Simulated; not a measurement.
# AlGaH₂ (triplet): from Hartree-Fock to the top rungs, cc-pVDZ

Aim: climb from Hartree-Fock through coupled cluster and multireference methods for AlGaH₂ (triplet) at one geometry and basis, and see what each rung misses.

Program: an electronic-structure code, Gaussian basis. Level of theory: cc-pVDZ, core rule «outside noble gas», up to 19 orbitals frozen. These are calculated values, not measurements.

Plan: UHF; CCSD(T) on ROHF; CCSD(T) on UHF; BCCD(T) on ROHF; CISD; CCSDT(Q) on ROHF; CCSDT(Q) on UHF; CCSDTQ on ROHF; CCSDTQ on UHF; CASSCF and MRCISD+Q, 8 electrons in 10 orbitals; CASSCF and NEVPT2, 8 electrons in 10 orbitals.

15 further runs of the same task are left out: 8 for a known fault of the program, 1 that didn't finish, 6 set aside as unsound or not needed.

### Step 1. The geometry

The geometry is a PBE0/def2-TZVP stationary point (not a proven minimum). No spin-orbit coupling is included. The filled d shell of Ga may be among the frozen orbitals whatever the setting's name suggests; the logs give the count.

4 atoms, charge 0, spin multiplicity 3.

Atoms are counted from 1 here; the program's logs count them from 0.

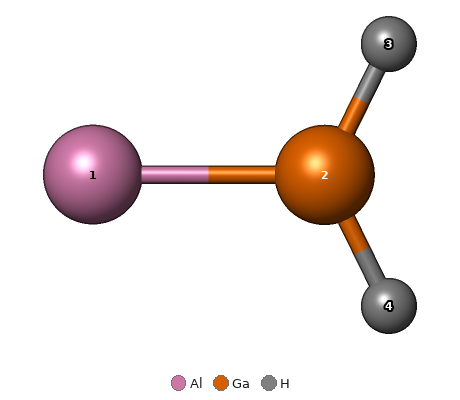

The geometry (aluminium pink, gallium orange, hydrogen grey); atoms are numbered from 1 in the order of the file.

Geometry (Å):

```
Al    0.00000    0.00000    1.81900
Ga    0.00000    0.00000   -0.66481
H     0.00000    1.40725   -1.35281
H     0.00000   -1.40725   -1.35281
```

In the tables R marks a restricted open-shell determinant and U an unrestricted one; 'valence' is the active space of 8 electrons in 10 orbitals; energies count from the table's Hartree-Fock row.

### Step 2. UHF

Input file in.yaml:

```yaml
crystal:
  periodic: [false, false, false]
  atoms:
    - {symbol: Al, position_ang: [0.000000, 0.000000, 1.818997]}
    - {symbol: Ga, position_ang: [0.000000, 0.000000, -0.664806]}
    - {symbol: H, position_ang: [0.000000, 1.407254, -1.352806]}
    - {symbol: H, position_ang: [0.000000, -1.407254, -1.352806]}
basis:
  gaussian: {orbitals: cc-pVDZ}
magnetization: {spin_polarized: true, initial_magnetization: 2}
hamiltonian: {xc: hf}
output: {orbitals: {seedname: orbitals}}
```

Run with:

```sh
$ dft run in.yaml --threads 1 --pin off --events-out ev --progress --plain --max-ram 4096MiB --backend cpu
```

What it wrote:

```text
Functional definition: HF
  name "HF"
  cite "Fock, Z. Phys. 61, 126 (1930) doi:10.1007/BF01340294"
  parent pbe
  exchange = exact_x
  correlation = 0
590 factors; integrals over basis functions are off by at most 7.6e-4 eV
mean field evaluation 1: about -58945.0713 eV, gradient 7.2e0 eV
mean field evaluation 2: about -58945.0761 eV, gradient 7.2e0 eV
mean field evaluation 4: about -58946.1314 eV, gradient 1.1e0 eV
mean field evaluation 8: about -58946.2230 eV, gradient 1.4e-1 eV
mean field evaluation 16: about -58945.9357 eV, gradient 1.1e0 eV
mean field evaluation 32: about -58946.1377 eV, gradient 8.6e-1 eV
mean field evaluation 64: about -58945.6510 eV, gradient 1.2e-2 eV
mean field -58946.22575966 eV, -2166.2338414806 hartree, gradient 3.4e-5 eV, S^2 2.016012; 4 other end points of the search recorded, 0 dependent functions left out
reference -58946.22575966 eV, -2166.2338414806 hartree; 24, 22 occupied and 31, 33 virtual orbitals, 590 factors
Total energy: -58946.22575966 eV, -2166.2338414806 hartree
```

Wall time 2.5 s (1 thread of AMD EPYC 7R13, shared host); peak memory 0.28 GiB.

From the report: ⟨S²⟩ of the determinant 2.016 (pure triplet: 2.00).

### Step 3. CCSD(T) on ROHF

Edit in.yaml of step 2 so:

```diff
@@ -9,4 +9,3 @@
   gaussian: {orbitals: cc-pVDZ}
-magnetization: {spin_polarized: true, initial_magnetization: 2}
-hamiltonian: {xc: hf}
-output: {orbitals: {seedname: orbitals}}
+magnetization: {spin_polarized: false, initial_magnetization: 2}
+correlation: {method: ccsd_t, electrons: outside_noble_gas}
```

Launched as before.

What it wrote, shortened:

```text
Functional definition: HF
  name "HF"
  cite "Fock, Z. Phys. 61, 126 (1930) doi:10.1007/BF01340294"
  parent pbe
[...]
590 factors; integrals over basis functions are off by at most 7.6e-4 eV
[...]
mean field -58946.13682915 eV, -2166.2305733447 hartree, gradient 3.4e-6 eV, S^2 2.000000; 11 other end points of the search recorded, 0 dependent functions left out
[...]
determinant -58946.13682915 eV, -2166.2305733447 hartree, with singles and doubles -58949.78351076 eV, -2166.3645864220 hartree
determinant -58945.58652905 eV, -2166.2103501890 hartree, with singles and doubles -58949.02766444 eV, -2166.3368095820 hartree
determinant -58944.03765146 eV, -2166.1534299873 hartree, with singles and doubles -58947.94753383 eV, -2166.2971155142 hartree
determinant -58943.28226924 eV, -2166.1256702030 hartree, with singles and doubles -58947.23696270 eV, -2166.2710025069 hartree
19 core orbitals not correlated: weight in the atoms' cores, before any rotation towards them, 0.999 or more for the frozen orbitals, at most 0.001 for the correlated occupied ones
reference -58946.13682915 eV, -2166.2305733447 hartree; 5, 3 occupied and 31, 33 virtual orbitals, 590 factors
second order -2.71893584 eV of doubles, -0.04612929 eV of singles
cycle   1  -3.64669900 eV  change   -1.7e-5 eV  update   1.3e-3
[...]
cycle   8  -3.64668455 eV  change    2.5e-6 eV  update   4.0e-6
perturbative correction -0.11412126 eV, -0.0041938788 hartree
Total energy: -58949.89763496 eV, -2166.3687804089 hartree
```

Run time: 6 s. Hardware: 1 thread of AMD EPYC 7R13, shared host; peak memory 0.28 GiB.

From the report: correlation -3.7608 eV; T1 0.041; largest double amplitude 0.09.

### Step 4. CCSD(T) on UHF

Edit in.yaml of step 3 so:

```diff
@@ -9,3 +9,3 @@
   gaussian: {orbitals: cc-pVDZ}
-magnetization: {spin_polarized: false, initial_magnetization: 2}
+magnetization: {spin_polarized: true, initial_magnetization: 2}
 correlation: {method: ccsd_t, electrons: outside_noble_gas}
```

Launched as before.

What it wrote, shortened:

```text
Functional definition: HF
  name "HF"
  cite "Fock, Z. Phys. 61, 126 (1930) doi:10.1007/BF01340294"
  parent pbe
[...]
590 factors; integrals over basis functions are off by at most 7.6e-4 eV
[...]
mean field -58946.22575966 eV, -2166.2338414806 hartree, gradient 2.0e-6 eV, S^2 2.016011; 11 other end points of the search recorded, 0 dependent functions left out
determinant -58946.22575966 eV, -2166.2338414806 hartree, with singles and doubles -58949.79196516 eV, -2166.3648971157 hartree
determinant -58945.65097813 eV, -2166.2127186489 hartree, with singles and doubles -58949.03232789 eV, -2166.3369809608 hartree
determinant -58944.37391733 eV, -2166.1657875302 hartree, with singles and doubles -58947.90728011 eV, -2166.2956362173 hartree
determinant -58943.40653161 eV, -2166.1302367606 hartree, with singles and doubles -58947.23895574 eV, -2166.2710757499 hartree
determinant -58942.95838854 eV, -2166.1137678065 hartree, with singles and doubles -58946.54427540 eV, -2166.2455467181 hartree
19 core orbitals not correlated: weight in the atoms' cores, before any rotation towards them, 0.999 or more for the frozen orbitals, at most 0.001 for the correlated occupied ones
reference -58946.22575966 eV, -2166.2338414806 hartree; 5, 3 occupied and 31, 33 virtual orbitals, 590 factors
second order -2.68768472 eV of doubles, -0.00000000 eV of singles
cycle   1  -3.56629805 eV  change   -9.3e-5 eV  update   1.3e-3
[...]
cycle   8  -3.56648882 eV  change    3.8e-6 eV  update   3.5e-6
perturbative correction -0.10863145 eV, -0.0039921322 hartree
Total energy: -58949.90087994 eV, -2166.3688996597 hartree
```

Run time: 6.5 s. Hardware: 1 thread of AMD EPYC 7R13, shared host; peak memory 0.28 GiB.

From the report: ⟨S²⟩ of the determinant 2.016 (pure triplet: 2.00); correlation -3.6751 eV; T1 0.029; largest double amplitude 0.09.

### Step 5. BCCD(T) on ROHF

Edit in.yaml of step 4 so:

```diff
@@ -9,3 +9,3 @@
   gaussian: {orbitals: cc-pVDZ}
-magnetization: {spin_polarized: true, initial_magnetization: 2}
-correlation: {method: ccsd_t, electrons: outside_noble_gas}
+magnetization: {spin_polarized: false, initial_magnetization: 2}
+correlation: {method: bccd_t, electrons: outside_noble_gas}
```

The command is unchanged.

What it wrote, shortened:

```text
Functional definition: HF
  name "HF"
  cite "Fock, Z. Phys. 61, 126 (1930) doi:10.1007/BF01340294"
  parent pbe
[...]
590 factors; integrals over basis functions are off by at most 7.6e-4 eV
[...]
mean field -58946.13682915 eV, -2166.2305733447 hartree, gradient 3.4e-6 eV, S^2 2.000000; 11 other end points of the search recorded, 0 dependent functions left out
[...]
determinant -58946.13682915 eV, -2166.2305733447 hartree, with singles and doubles -58949.78351076 eV, -2166.3645864220 hartree
determinant -58945.58652905 eV, -2166.2103501890 hartree, with singles and doubles -58949.02766444 eV, -2166.3368095820 hartree
determinant -58944.03765146 eV, -2166.1534299873 hartree, with singles and doubles -58947.94753383 eV, -2166.2971155142 hartree
determinant -58943.28226924 eV, -2166.1256702030 hartree, with singles and doubles -58947.23696270 eV, -2166.2710025069 hartree
19 core orbitals not correlated: weight in the atoms' cores, before any rotation towards them, 0.999 or more for the frozen orbitals, at most 0.001 for the correlated occupied ones
reference -58946.13682915 eV, -2166.2305733447 hartree; 5, 3 occupied and 31, 33 virtual orbitals, 590 factors
second order -2.71893584 eV of doubles, -0.04612929 eV of singles
cycle   1  -3.65694631 eV  change   -1.0e-2 eV  update   9.9e-3
[...]
cycle  10  -3.65203992 eV  change    3.7e-6 eV  update   4.1e-6
perturbative correction -0.11147767 eV, -0.0040967289 hartree
Total energy: -58949.90034674 eV, -2166.3688800651 hartree
```

It took 6 s on 1 thread of AMD EPYC 7R13, shared host; peak memory 0.28 GiB.

From the report: correlation -3.7635 eV; largest double amplitude 0.09.

### Step 6. CISD

Edit in.yaml of step 5 so:

```diff
@@ -10,2 +10,2 @@
 magnetization: {spin_polarized: false, initial_magnetization: 2}
-correlation: {method: bccd_t, electrons: outside_noble_gas}
+correlation: {active_space: {ras: {orbitals: [3, 2, 31], electrons: 8, max_holes: 2, max_particles: 2}, fixed_orbitals: true}}
```

Same command.

What it wrote:

```text
Functional definition: HF
  name "HF"
  cite "Fock, Z. Phys. 61, 126 (1930) doi:10.1007/BF01340294"
  parent pbe
  exchange = exact_x
  correlation = 0
590 factors; integrals over basis functions are off by at most 7.6e-4 eV
mean field evaluation 1: about -58945.1472 eV, gradient 7.9e0 eV
mean field evaluation 2: about -58945.1517 eV, gradient 7.9e0 eV
mean field evaluation 4: about -58946.0471 eV, gradient 1.2e0 eV
mean field evaluation 8: about -58946.1221 eV, gradient 3.0e-1 eV
mean field evaluation 16: about -58945.5851 eV, gradient 2.8e-1 eV
mean field evaluation 32: about -58946.0831 eV, gradient 6.8e-1 eV
mean field -58946.13682915 eV, -2166.2305733447 hartree, gradient 3.4e-6 eV, S^2 2.000000; 8 other end points of the search recorded, 0 dependent functions left out
reference -58946.13682915 eV, -2166.2305733447 hartree; 24, 22 occupied and 31, 33 virtual orbitals, 590 factors
state -58949.56178198 eV, -2166.3564380395 hartree
Total energy: -58949.56178198 eV, -2166.3564380395 hartree
```

It took 2.2 s on 1 thread of AMD EPYC 7R13, shared host; peak memory 0.28 GiB.

From the report: 20,772 determinants.

### Step 7. CCSDT(Q) on ROHF

Edit in.yaml of step 6 so:

```diff
@@ -10,2 +10,2 @@
 magnetization: {spin_polarized: false, initial_magnetization: 2}
-correlation: {active_space: {ras: {orbitals: [3, 2, 31], electrons: 8, max_holes: 2, max_particles: 2}, fixed_orbitals: true}}
+correlation: {method: ccsdt_q, electrons: outside_noble_gas}
```

Launched as before.

What it wrote, shortened:

```text
Functional definition: HF
  name "HF"
  cite "Fock, Z. Phys. 61, 126 (1930) doi:10.1007/BF01340294"
  parent pbe
[...]
1077 factors; integrals over basis functions are off by at most 1.9e-7 eV
[...]
mean field -58946.13694637 eV, -2166.2305776526 hartree, gradient 1.9e-6 eV, S^2 2.000000; 11 other end points of the search recorded, 0 dependent functions left out
[...]
determinant -58946.13694637 eV, -2166.2305776526 hartree, with singles and doubles -58949.78364203 eV, -2166.3645912461 hartree
determinant -58945.58664146 eV, -2166.2103543201 hartree, with singles and doubles -58949.02779252 eV, -2166.3368142891 hartree
determinant -58944.03777256 eV, -2166.1534344377 hartree, with singles and doubles -58947.94766670 eV, -2166.2971203974 hartree
determinant -58943.28237497 eV, -2166.1256740884 hartree, with singles and doubles -58947.23620975 eV, -2166.2709748364 hartree
19 core orbitals not correlated: weight in the atoms' cores, before any rotation towards them, 0.999 or more for the frozen orbitals, at most 0.001 for the correlated occupied ones
reference -58946.13694637 eV, -2166.2305776526 hartree; 5, 3 occupied and 31, 33 virtual orbitals, 1077 factors
second order -2.71897307 eV of doubles, -0.04612941 eV of singles
cycle   1  -3.35269024 eV  change   -5.9e-1 eV  update   8.3e-2
[...]
cycle  16  -3.79766973 eV  change    2.8e-7 eV  update   6.2e-7
perturbative correction -0.00586289 eV, -0.0002154573 hartree
Total energy: -58949.94047900 eV, -2166.3703548984 hartree
```

It took 15 s on 1 thread of AMD EPYC 7R13, shared host; peak memory 0.28 GiB.

From the report: correlation -3.8035 eV; T1 0.045; largest double amplitude 0.10.

### Step 8. CCSDT(Q) on UHF

Edit in.yaml of step 7 so:

```diff
@@ -9,3 +9,3 @@
   gaussian: {orbitals: cc-pVDZ}
-magnetization: {spin_polarized: false, initial_magnetization: 2}
+magnetization: {spin_polarized: true, initial_magnetization: 2}
 correlation: {method: ccsdt_q, electrons: outside_noble_gas}
```

Same command.

What it wrote, shortened:

```text
Functional definition: HF
  name "HF"
  cite "Fock, Z. Phys. 61, 126 (1930) doi:10.1007/BF01340294"
  parent pbe
[...]
1077 factors; integrals over basis functions are off by at most 1.9e-7 eV
[...]
mean field -58946.22587734 eV, -2166.2338458053 hartree, gradient 2.5e-6 eV, S^2 2.016012; 11 other end points of the search recorded, 0 dependent functions left out
determinant -58946.22587734 eV, -2166.2338458053 hartree, with singles and doubles -58949.79209625 eV, -2166.3649019329 hartree
determinant -58945.65109105 eV, -2166.2127227989 hartree, with singles and doubles -58949.03245604 eV, -2166.3369856700 hartree
determinant -58944.37403903 eV, -2166.1657920026 hartree, with singles and doubles -58947.90741030 eV, -2166.2956410019 hartree
determinant -58943.40663761 eV, -2166.1302406563 hartree, with singles and doubles -58947.23907921 eV, -2166.2710802873 hartree
determinant -58942.95851272 eV, -2166.1137723702 hartree, with singles and doubles -58946.54441264 eV, -2166.2455517616 hartree
19 core orbitals not correlated: weight in the atoms' cores, before any rotation towards them, 0.999 or more for the frozen orbitals, at most 0.001 for the correlated occupied ones
reference -58946.22587734 eV, -2166.2338458053 hartree; 5, 3 occupied and 31, 33 virtual orbitals, 1077 factors
second order -2.68772148 eV of doubles, -0.00000000 eV of singles
cycle   1  -3.28066664 eV  change   -5.9e-1 eV  update   8.1e-2
[...]
cycle  16  -3.71182072 eV  change    6.4e-7 eV  update   5.3e-7
perturbative correction -0.00552915 eV, -0.0002031926 hartree
Total energy: -58949.94322722 eV, -2166.3704558935 hartree
```

It took 15 s on 1 thread of AMD EPYC 7R13, shared host; peak memory 0.28 GiB.

From the report: ⟨S²⟩ of the determinant 2.016 (pure triplet: 2.00); correlation -3.7173 eV; T1 0.033; largest double amplitude 0.10.

(Part 1 of 2 ends here.)
